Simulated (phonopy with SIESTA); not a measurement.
# Atomic motion in the optical modes of BN

BN in the hexagonal space group P6₃mc; a = 2.530 Å and c = 4.186 Å. The arrows show how the atoms move in two of the vibrations at the zone centre; half a period later all arrows turn round. Modes computed with LDA in SIESTA and phonopy from the forces in 1 × 1 × 1 supercells with displaced atoms (9 × 9 × 6 k-points for the unit cell).

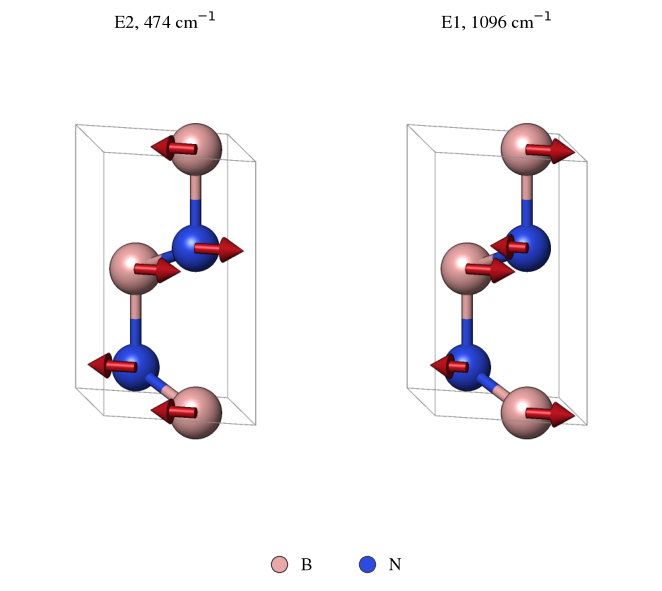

- The E2 mode at 474 cm⁻¹ is twofold, so the motion can also point elsewhere; in it N has 59 % of the kinetic energy.
- The E1 mode at 1096 cm⁻¹ is twofold, so the motion can also point elsewhere; in it B has 56 % of the kinetic energy.

The run (SIESTA, forces on displaced supercells, LDA, BN, 4 atoms, k-mesh 9×9×6, basis TZP, supercell 1×1×1) took 2.6 min on 4 threads of Arm Neoverse V2, shared host.
